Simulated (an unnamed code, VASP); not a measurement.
# Zr16O31: VASP beside the unnamed code

Aim: how closely do two programs agree when they are given the same cell, functional and k mesh? The structure shown is the end of the VASP relaxation below.

Calculated with the unnamed code; plane waves, with VASP 6.6.1 beside it; single point at PBEsol.

### Step 1. The structure

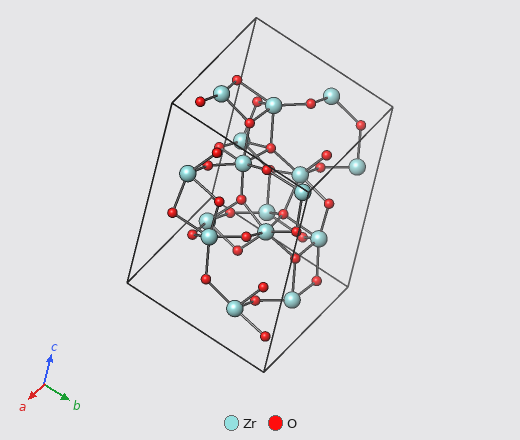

The starting structure, seen from a free direction (zirconium light teal, oxygen red).

The cell holds 47 atoms: 16 Zr and 31 O. Its edges and angles: a = 9.528 Å, b = 8.519 Å, c = 9.528 Å, α = 110.9°, β = 113.7°, γ = 108.2°. It derives from ZrO2. Nearest the centre at fractional (0.573, 0.621, 0.261): O41 at 1.03 Å, Zr1 at 1.89 Å, Zr14 at 1.89 Å, O34 at 2.51 Å, O32 at 2.60 Å, O36 at 2.60 Å, O29 at 2.78 Å, Zr7 at 2.86 Å. The cell carries charge +2.

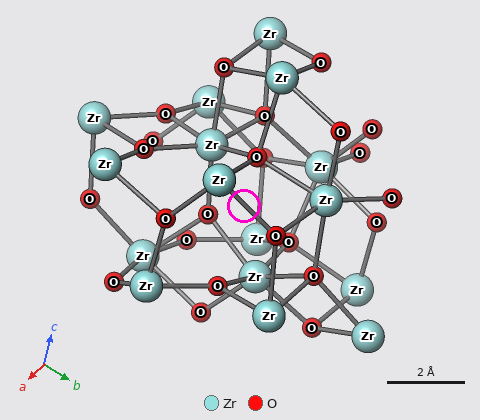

The atoms within 5 Å of the centre. A ring marks the centre wherever it is empty.

### Step 2. VASP: relaxation, PBEsol

This run makes the geometry at which the two programs are then compared.

Lines of VASP's logs that name or quote its potential files are left out.

The input, INCAR:

```
SYSTEM = Zr16O31
PREC = Normal
ENCUT = 400
EDIFF = 1E-05
NELM = 120
ISMEAR = 0
SIGMA = 0.05
LREAL = Auto
ALGO = Fast
GGA = PS
NELECT = 376
NBANDS = 222
LASPH = .TRUE.
LORBIT = 11
LWAVE = .FALSE.
LCHARG = .FALSE.
KPAR = 6
IBRION = 2
NSW = 60
ISIF = 2
EDIFFG = -0.05
POTIM = 0.4
MAXMIX = 40
ISYM = 0
```

The input, POSCAR:

```
Zr16O31
1.0
   -6.0006210792      5.2086720887      5.2580410950
    4.2683271920     -5.2086720887      5.2174029244
    6.0006210792      5.2086720887     -5.2580410950
Zr O
16 31
Direct
    0.5830416349      0.4961575709      0.3695893592
    0.0819949682      0.9939179744      0.3669846578
    0.0815663127      0.4916707937      0.8678665246
    0.5800908296      0.9926998673      0.8670195522
    0.8757942458      0.7584441914      0.8378279862
    0.3696561055      0.2494994266      0.8371356098
    0.3747168356      0.7560410809      0.3414559929
    0.8752192702      0.2569045254      0.3392518372
    0.4209558256      0.5083379960      0.6382783400
    0.9163794448      0.0052516634      0.6317108526
    0.9170398252      0.5071737230      0.1333409611
    0.4172464201      0.0020203610      0.1312818716
    0.1302903221      0.2440734820      0.1595543277
    0.6250902156      0.7423106040      0.1611615627
    0.6260931685      0.2465017615      0.6671109289
    0.1237488844      0.7384307727      0.6583382295
    0.0080645723      0.9595648221      0.1177283214
    0.0014835121      0.4584724602      0.6145690808
    0.5090411954      0.9537077737      0.6169181028
    0.6628413103      0.7986584410      0.7997181093
    0.1600721965      0.2982876534      0.8021177938
    0.1589205840      0.7893599141      0.2983396193
    0.6589766479      0.2964949660      0.3017877026
    0.4917014595      0.5439498655      0.8817711430
    0.9909013202      0.0397867869      0.8803822190
    0.9923600087      0.5419010299      0.3807558123
    0.4942748068      0.0452957158      0.3819046781
    0.3370762603      0.2043803204      0.1987885680
    0.8371705815      0.7066251558      0.1966084461
    0.8378568432      0.2050637581      0.6963522208
    0.3339882156      0.7027760162      0.6992606681
    0.8586872722      0.7116757527      0.5967965032
    0.3573923288      0.2129991384      0.5957261254
    0.3609292770      0.7146462496      0.0958430546
    0.8631998353      0.2095193800      0.0960894195
    0.3824258922      0.5321889874      0.3949506584
    0.8811635960      0.0364956392      0.3968393954
    0.8817923727      0.5379897604      0.8961417909
    0.3804012036      0.0352461106      0.8943168894
    0.1370316510      0.2849383574      0.4042157350
    0.5012575274      0.4554078461      0.1153818876
    0.6365566315      0.2861332833      0.9015391597
    0.1390932817      0.7838436093      0.9053899001
    0.6140125376      0.4572948377      0.6017502706
    0.1153605042      0.9684420926      0.6075875801
    0.1146032023      0.4617182657      0.1041507551
    0.6188600681      0.9642284791      0.1058414843
```

The input, KPOINTS:

```
Automatic mesh
0
Gamma
2 2 2
0 0 0
```

PAW data sets: Zr_sv and O (PBE family, release 64).

Started as:

```sh
> mpirun -np 6 vasp_std
```

Numbers of over 12 decimals in the logs are rounded to 6 here.

The log of the run:

```text
[banner, memory and clock lines left out]
running    6 mpi-ranks, on    1 nodes
[...]
|                                                                             |
|           W    W    AA    RRRRR   N    N  II  N    N   GGGG   !!!           |
|           W    W   A  A   R    R  NN   N  II  NN   N  G    G  !!!           |
|           W    W  A    A  R    R  N N  N  II  N N  N  G       !!!           |
|           W WW W  AAAAAA  RRRRR   N  N N  II  N  N N  G  GGG   !            |
|           WW  WW  A    A  R   R   N   NN  II  N   NN  G    G                |
|           W    W  A    A  R    R  N    N  II  N    N   GGGG   !!!           |
|                                                                             |
|     For optimal performance we recommend to set                             |
|       NCORE = 2 up to number-of-cores-per-socket                            |
|     NCORE specifies how many cores store one orbital (NPAR=cpu/NCORE).      |
|     This setting can greatly improve the performance of VASP for DFT.       |
[...]
WARNING in EDDRMM: call to ZHEGV failed, returncode =   6  3    110
  16 F= -.48675757E+03 E0= -.48675757E+03  d E =-.465397E-02
[...]
WARNING in EDDRMM: call to ZHEGV failed, returncode =   6  3    136
  17 F= -.48675765E+03 E0= -.48675765E+03  d E =-.473077E-02
  18 F= -.48675981E+03 E0= -.48675981E+03  d E =-.216976E-02
  19 F= -.48675984E+03 E0= -.48675984E+03  d E =-.219963E-02
[...]
WARNING in EDDRMM: call to ZHEGV failed, returncode =   6  3    118
WARNING in EDDRMM: call to ZHEGV failed, returncode =   8  4    125
WARNING in EDDRMM: call to ZHEGV failed, returncode =   6  3    174
[...]
WARNING in EDDRMM: call to ZHEGV failed, returncode =   8  4    129
WARNING in EDDRMM: call to ZHEGV failed, returncode =   6  3    186
WARNING in EDDRMM: call to ZHEGV failed, returncode =   8  4    129
[...]
WARNING in EDDRMM: call to ZHEGV failed, returncode =   6  3    135
WARNING in EDDRMM: call to ZHEGV failed, returncode =   6  3    179
  20 F= -.48676113E+03 E0= -.48676113E+03  d E =-.128993E-02
 trial-energy change:   -0.001290  1 .order   -0.001275   -0.002254   -0.000295
 step:   1.4840(harm=  1.4840)  dis= 0.00393  next Energy=  -486.761142 (dE=-0.130E-02)
 reached required accuracy - stopping structural energy minimisation
```

Parts of OUTCAR (step 2):

```text
  Total      -35.8019296    -38.7935869    -38.9582056     -1.0263231      2.9156624      1.0547380
  in kB     -102.4414926   -111.0016411   -111.4726712     -2.9366592      8.3427013      3.0179640
  external PRESSURE =    -108.3052683 kB  Pullay stress =       0.0000000 kB

 POSITION                                       TOTAL-FORCE (eV/Angst)
 -----------------------------------------------------------------------------------
      0.70663      2.46755      3.57749         0.015052      0.009341     -0.015464
      5.96803     -2.85011      3.66597         0.020119      0.002861      0.015959
      6.84912      2.35958     -1.54508        -0.005109      0.007766     -0.020732
      5.93675      2.38829      3.68754        -0.001956      0.010382      0.018977
      3.05537      4.96120      4.12676        -0.006984      0.008189     -0.016145
      3.86463      5.02981     -1.10236        -0.001827      0.005334      0.013920
      3.11663     -0.32681      4.05210         0.006833     -0.003641     -0.025022
     -2.12724      5.00433      4.12809         0.006396     -0.000549     -0.001114
      3.41383      2.79759      1.53062        -0.009922     -0.015535     -0.006294
     -1.58704      8.15133      1.67438         0.004338     -0.025649     -0.003793
     -2.54655      2.80673      6.72413        -0.028172     -0.015482     -0.005414
      2.54893     -2.37940      6.69583         0.021621     -0.012651      0.019795
      1.25722      0.22021      1.08850         0.004844     -0.009505      0.007071
      0.22317      0.12672      6.39805         0.005113      0.012187     -0.013452
[...]
-----------------------------------------------------------------------------------
    total drift:                                0.003344     -0.001750      0.000047

  FREE ENERGIE OF THE ION-ELECTRON SYSTEM (eV)
  ---------------------------------------------------
  free  energy   TOTEN  =      -486.7611347145 eV

  energy  without entropy=     -486.7611347145  energy(sigma->0) =     -486.76113471

 reached required accuracy - stopping structural energy minimisation

[... 2 further parts left out ...]
```

### Step 3. The unnamed code: single point, PBEsol

The unnamed code runs on its default PAW (the set named soft_2) files.

The same cell, functional, mesh and smearing now go to the unnamed code, which takes its cutoff from its data sets.

The input, input.yaml:

```yaml
crystal:
  lattice:
    - [-6.00062108, 5.20867209, 5.2580411]
    - [4.26832719, -5.20867209, 5.21740292]
    - [6.00062108, 5.20867209, -5.2580411]
  atoms:
    - { symbol: Zr, position: [0.57887217, 0.46850929, 0.36337499] }
    - { symbol: Zr, position: [0.07885096, 0.99307051, 0.3670346] }
    - { symbol: Zr, position: [0.08150226, 0.49751036, 0.86901809] }
    - { symbol: Zr, position: [0.58375327, 0.99241904, 0.86718754] }
    - { symbol: Zr, position: [0.87160323, 0.75958784, 0.84047287] }
    - { symbol: Zr, position: [0.37898958, 0.25498375, 0.84165411] }
    - { symbol: Zr, position: [0.35687798, 0.75724482, 0.33762276] }
    - { symbol: Zr, position: [0.87391187, 0.25276001, 0.33961754] }
    - { symbol: Zr, position: [0.41605193, 0.50482498, 0.62587517] }
    - { symbol: Zr, position: [0.94182017, 0.03167632, 0.65480927] }
    - { symbol: Zr, position: [0.91078022, 0.50155812, 0.12963452] }
    - { symbol: Zr, position: [0.41216773, 0.99685286, 0.12787019] }
    - { symbol: Zr, position: [0.12559142, 0.24450246, 0.16118846] }
    - { symbol: Zr, position: [0.62341523, 0.73609653, 0.13700987] }
    - { symbol: Zr, position: [0.62524559, 0.24100021, 0.65876694] }
    - { symbol: Zr, position: [0.12709187, 0.73916106, 0.65629704] }
    - { symbol: O, position: [0.99882951, 0.95533842, 0.11715465] }
    - { symbol: O, position: [0.00273787, 0.45451512, 0.61659656] }
    - { symbol: O, position: [0.51022907, 0.95377177, 0.61695169] }
    - { symbol: O, position: [0.65913409, 0.79136747, 0.79979476] }
    - { symbol: O, position: [0.17407899, 0.3040563, 0.81552283] }
    - { symbol: O, position: [0.15546899, 0.79301242, 0.30096865] }
    - { symbol: O, position: [0.65758165, 0.28118096, 0.29595149] }
    - { symbol: O, position: [0.49779698, 0.53843387, 0.87553349] }
    - { symbol: O, position: [0.00198371, 0.04645134, 0.88985677] }
    - { symbol: O, position: [0.98718398, 0.5399374, 0.37989798] }
    - { symbol: O, position: [0.49419529, 0.03777881, 0.38215376] }
    - { symbol: O, position: [0.33387154, 0.19591841, 0.20213557] }
    - { symbol: O, position: [0.83805688, 0.70567235, 0.19629606] }
    - { symbol: O, position: [0.84019469, 0.20564006, 0.6990911] }
    - { symbol: O, position: [0.33639899, 0.70438123, 0.6971868] }
    - { symbol: O, position: [0.83504804, 0.72887489, 0.57838048] }
    - { symbol: O, position: [0.36019777, 0.21253096, 0.59555027] }
    - { symbol: O, position: [0.36523722, 0.7157597, 0.10307498] }
    - { symbol: O, position: [0.86008753, 0.21253312, 0.09547731] }
    - { symbol: O, position: [0.39131209, 0.54385636, 0.3962059] }
    - { symbol: O, position: [0.86931045, 0.02391808, 0.3985375] }
    - { symbol: O, position: [0.88005719, 0.53509959, 0.89603519] }
    - { symbol: O, position: [0.38370224, 0.0379979, 0.90077628] }
    - { symbol: O, position: [0.13681003, 0.28561678, 0.40502987] }
    - { symbol: O, position: [0.51550609, 0.48858358, 0.14231429] }
    - { symbol: O, position: [0.63569252, 0.28366487, 0.9028804] }
    - { symbol: O, position: [0.13392759, 0.78211172, 0.89780364] }
    - { symbol: O, position: [0.61931122, 0.46223672, 0.60303465] }
    - { symbol: O, position: [0.12660739, 0.97019461, 0.60960269] }
    - { symbol: O, position: [0.11320868, 0.46365114, 0.10269914] }
    - { symbol: O, position: [0.61613724, 0.96068413, 0.09754297] }
total_charge: 2
hamiltonian:
  xc: pbesol
  pseudopotentials: { kind: paw }
kpoints:
  mp_grid: { grid: [2, 2, 2] }
scf:
  occupations: { method: gaussian, width: 0.05 }
  n_extra_bands: 15
output:
  forces: true
  eigenvalues: true
```

Started as:

```sh
> dft run input.yaml --threads 8 --pin off --max-ram 18432MiB --backend cpu --events-out ev --progress --plain --runs-dir out
```

The log of the run:

```text
scf.n_extra_bands = 15 over 188 filled bands (N_el = 376.0): the run solves 203 bands
Engine: dft, aarch64-unknown-linux-gnu
Pseudopotentials: kind: paw
Pseudopotential: Zr, paw, valence charge 12, recommended cutoff 420 eV (normal), Zr.paw
Pseudopotential: O, paw, valence charge 6, recommended cutoff 420 eV (normal), O.paw
Functional definition: PBEsol
  exchange = pbesol_x
  correlation = pbesol_c
Crystal: 47 atoms, lattice volume = 559.940 Å³
Basis set: ecut = 420 eV, 10929 PW (Γ), exchange–correlation on 128×120×128 points (8 copies of the dense FFT grid, shifted against one another)
Bands: 203, of which v1, the nominal top of the filled ones, is band 188 counted from 1 (187 counted from 0)
Symmetry: 1 space group operations
Space group: P1 (ITA 1), of the structure as read, at distance tolerance 8.2e-5 Å
k-points: 8
Non-local potential: Zr, projectors of the file, l = 0: 3, l = 1: 2, l = 2: 2, l = 3: 2
Non-local potential: O, projectors of the file, l = 0: 2, l = 1: 2, l = 2: 1
PAW form: soft (Blöchl's): semilocal exchange-correlation on the pseudo side does not see the compensation charge
PAW frozen core: Zr, regenerated for the run's functional, and the local potential with it (the file was generated under x = pbe(κ = 0.804, μ = 0.219515), c = pbe(β = 0.066725))
PAW frozen core: O, regenerated for the run's functional, and the local potential with it (the file was generated under x = pbe(κ = 0.804, μ = 0.219515), c = pbe(β = 0.066725))
PAW one-centre angular grid: Zr, 590 points (default); XC on 64 Gauss nodes
PAW one-centre angular grid: O, 110 points (default); XC on 64 Gauss nodes
Initial density: superposition of atomic densities (neutral atoms scaled as one to the charged cell's electrons: chi_scale 0, normalization atom), corrected by the library's trained network
Initial wavefunctions: pseudopotential atomic-orbital guess
Functional: x = pbesol(κ = 0.804, μ = 0.123457), c = pbesol(β = 0.046)
SCF iter   1: F=—  HF=-83553.872572 eV  |F-HF|=—  |Δ(HF+E_count)|=         —  Δρ=1.02e-2  dr2=8.04e-1  ethr=1.77e-3  ⟨swp⟩=5.0  Hψ=6407  notcnv=0
preconditioner: auto → Resta (q_TF=auto, 2.553 Å⁻¹)  ε∞=4.5  [insulator: Δε(μ)=3.250 eV  Ē_g=15.628 eV  σ=0.050 eV  W_gap=1.00  n_scr=160 (ndim 8)  ℏωp=29.1 eV  f_vac=0.025  D(μ)=0.00/eV (n_scr^D=0)  ε∞_Penn≈4.5]
SCF iter   2: F=—  HF=-83553.706112 eV  |F-HF|=—  |Δ(HF+E_count)|=   1.66e-1  Δρ=3.92e-3  dr2=1.31e-1  ethr=2.14e-4  ⟨swp⟩=3.0  Hψ=2815  notcnv=0  defer=63
SCF iter   3: F=—  HF=-83553.684901 eV  |F-HF|=—  |Δ(HF+E_count)|=   2.12e-2  Δρ=1.79e-3  dr2=4.33e-2  ethr=3.49e-5  ⟨swp⟩=2.0  Hψ=2299  notcnv=0  defer=63
SCF iter   4: F=—  HF=-83553.678105 eV  |F-HF|=—  |Δ(HF+E_count)|=   6.80e-3  Δρ=6.15e-4  dr2=3.56e-3  ethr=1.15e-5  ⟨swp⟩=2.0  Hψ=2772  notcnv=0  defer=63
SCF iter   5: F=—  HF=-83553.678759 eV  |F-HF|=—  |Δ(HF+E_count)|=   6.53e-4  Δρ=5.54e-4  dr2=1.53e-3  ethr=9.48e-7  ⟨swp⟩=2.0  Hψ=2548  notcnv=0  defer=63
SCF iter   6: F=—  HF=-83553.678600 eV  |F-HF|=—  |Δ(HF+E_count)|=   1.59e-4  Δρ=1.39e-4  dr2=1.13e-4  ethr=4.06e-7  ⟨swp⟩=2.0  Hψ=2552  notcnv=0  defer=63
SCF iter   7: F=—  HF=-83553.678662 eV  |F-HF|=—  |Δ(HF+E_count)|=   6.24e-5  Δρ=3.40e-5  dr2=7.85e-6  ethr=3.02e-8  ⟨swp⟩=2.0  Hψ=2410  notcnv=0  defer=63
SCF iter   8: F=—  HF=-83553.677920 eV  |F-HF|=—  |Δ(HF+E_count)|=   7.42e-4  Δρ=2.94e-5  dr2=4.19e-6  ethr=2.09e-9  ⟨swp⟩=2.0  Hψ=2886  notcnv=0  defer=63
SCF iter   9: F=—  HF=-83553.677920 eV  |F-HF|=—  |Δ(HF+E_count)|=   4.19e-7  Δρ=6.22e-6  dr2=2.42e-7  ethr=1.11e-9  ⟨swp⟩=2.0  Hψ=2544  notcnv=0  defer=63
SCF iter  10: F=-83553.677920 eV  HF=-83553.677920 eV  |F-HF|=3.57e-9  |Δ(HF+E_count)|=   1.58e-7  Δρ=1.66e-6  dr2=2.04e-8  ethr=2.66e-11  ⟨swp⟩=11.0  Hψ=5900  notcnv=0
SCF 1 converged in 10 iterations: F = -83553.677920 eV  dr2 = 2.04e-8
  greatest PAW one-centre occupation: 0.996 electrons in one spin orbital (limit 2), on the Zr atom at site 6 (counted from 0), in its partial waves of l = 0
SCF converged after 10 iterations
Free energy (F): -83553.677920 eV
Harris-Foulkes:  -83553.677920 eV  (|F-HF|=3.57e-9)
Internal energy: -83553.677920 eV  (E = F + TS)
E sigma→0 (E₀):  -83553.677920 eV
Fermi energy:    11.837630 eV
--- Per-component energies (eV) ---
  E_band       = -1547.456188
  E_kinetic    = 10769.248632
  E_local      = -20557.717085  (includes V_loc(G=0)·N_el)
  E_nonlocal   = 2726.820871
  E_hartree    = 6928.654713
  E_xc         = -4840.638401
  E_vxc        = -5963.001158  (∫ρ·V_xc dr)
  E_paw        = -51100.939232  (= ΣΔE_a)
  E_vpaw       = -2380.195917  (= ΣTr[D̂ρ^β])
  E_aug_tail   = 0.076673  (compensation charges beyond the density's cutoff)
  E_ewald      = -27482.929543
  E_core_change = 3.745452  (= ΣΔE_core)
  E_smearing   = -0.000000  (= −TS)
  E_closure    = 0.000000  (closes the sum)
  E_deformation_potential = 40.443592  (in the stress; not in F)
  Σ components = -83553.677920   (vs F -83553.677920, Δ=0.00e0)
--- Forces (eV/Å), atoms counted from 1 ---
  atom   1  Zr    -0.01614761     0.00996384    -0.03732563
  atom   2  Zr     0.00690290    -0.01412969     0.00725166
  atom   3  Zr    -0.00700188    -0.01382505    -0.03044118
  atom   4  Zr    -0.01093819    -0.00199352     0.01016845
  atom   5  Zr     0.01831271    -0.01391584    -0.01089666
  atom   6  Zr    -0.01081613    -0.01690957     0.01589229
  atom   7  Zr     0.05291481    -0.05593239    -0.02762249
  atom   8  Zr     0.01989650    -0.01812166     0.01283016
  atom   9  Zr    -0.00794108    -0.00049113     0.00557447
  atom  10  Zr     0.03471155     0.00506652     0.03160962
  atom  11  Zr    -0.02276109     0.00040647     0.00120191
  atom  12  Zr     0.03077043    -0.00065465     0.02974939
  atom  13  Zr    -0.01402199    -0.00013611    -0.00697225
  atom  14  Zr    -0.04910320     0.01153313    -0.02050404
  atom  15  Zr    -0.00264838     0.02080728     0.02010246
  atom  16  Zr    -0.03218996     0.04917208    -0.00498461
  atom  17  O      0.00780787     0.01301464    -0.01377083
  atom  18  O     -0.00011147    -0.01241009     0.03931673
  atom  19  O      0.00599909     0.00808050     0.01076985
  atom  20  O     -0.02190096     0.00787361     0.01952297
  atom  21  O     -0.03869567    -0.03016938    -0.02061988
  atom  22  O     -0.03260743     0.03703720     0.00737343
  atom  23  O      0.02363653    -0.02033349    -0.02719884
  atom  24  O      0.03518057     0.02019076    -0.00146972
[...]
atom  40  O     -0.01309914     0.00759087    -0.00076370
  atom  41  O     -0.00846529     0.00028012     0.01868385
  atom  42  O     -0.01667527     0.01186150    -0.00066008
  atom  43  O     -0.03377399     0.01439439     0.01140623
  atom  44  O      0.01092000     0.00674799    -0.01164191
  atom  45  O      0.02861913    -0.00721870    -0.00494121
  atom  46  O      0.02782465     0.00435698    -0.00497411
  atom  47  O     -0.00628067     0.00161155     0.00845653
  max |Σ_I F_I| component: 2.05e-5 eV/Å
--- Band table (eV; the first three rows and the last of 8) ---
  k-point 0: bands = [... 184 lower, 9.8369, 9.8673, 10.0458, 10.2786, 13.3966, 14.1024, 14.1845, 14.3518, ... 11 higher]
  k-point 1: bands = [... 184 lower, 9.8258, 9.8850, 10.0033, 10.0387, 13.4725, 14.1696, 14.2975, 14.3551, ... 11 higher]
  k-point 2: bands = [... 184 lower, 9.8428, 9.9091, 10.1115, 10.1471, 13.5513, 14.0625, 14.2234, 14.3772, ... 11 higher]
  k-point 7: bands = [... 184 lower, 9.8283, 9.8790, 9.9185, 10.2028, 13.5021, 14.0048, 14.3017, 14.3570, ... 11 higher]
```

Wall time 20 s (8 threads of Arm Neoverse N1, shared host); peak memory 4.4 GiB.

Reading the cycles: dr2 is the Hartree energy of the density residual (eV), the measure of convergence; HF is the Harris–Foulkes estimate of the energy, which meets the free energy F at convergence.

### Step 4. Comparison

Known differences besides the PAW data sets themselves: the cutoff is 420 eV in the unnamed code and 400 eV in VASP (PREC = Normal, projectors in real space); the unnamed code makes its cores anew for this functional, VASP keeps those of its PBE data sets. Total energies have different zeros and are not compared.

Compared:

```csv
quantity,unnamed code,VASP,difference
gap on the k mesh (eV),3.118,3.120,-0.002
```

At this near-relaxed geometry the largest component of a force difference is 54 meV/Å.

### Step 5. Further runs

The difference is large enough to ask for its cause, so further runs change the set-up of one program at a time, as the table lists.

```csv
run,r.m.s. force difference (meV/Å)
as above,16
"cores kept as stored, as VASP does, whose cores stay as stored",15
The unnamed code's larger PAW set (cutoff 900 eV),17
norm-conserving potentials (cutoff 1143 eV),20
```

Wall times of the further runs, in the table's order: the unnamed code 20 s, the unnamed code 80 s and the unnamed code 94 s, on 8 threads of Arm Neoverse N1, shared host.

### Step 6. Summary of results

```json
{
 "r.m.s. force difference (single point, PBEsol)": "16 meV/Å"
}
```

In words: The r.m.s. force difference is 16 meV/Å (single point, PBEsol), beyond the 12 meV/Å picked in this series as the mark of a large difference. For single point, PBEsol: no further run halves the r.m.s. force difference; only the unnamed code's side was varied, and the unnamed code's runs with other potentials lie closer to each other than to VASP, which for this quantity points to VASP's side; this was not tested here. How closely two codes agree says nothing of how well the functional describes the real material.

[Lines on the potential files, build, host, timing and source positions are cut from VASP's logs without a mark.]

[Logs are printed without paths, hosts, clocks, repeated set-up lines and the standing remarks that a program may print on its own settings, such as how far it seeks lower states.]

[Hosts, paths, dates, database ids (printed as entryN), source tags and the programs' standing remarks are cut or masked in the printed files.]
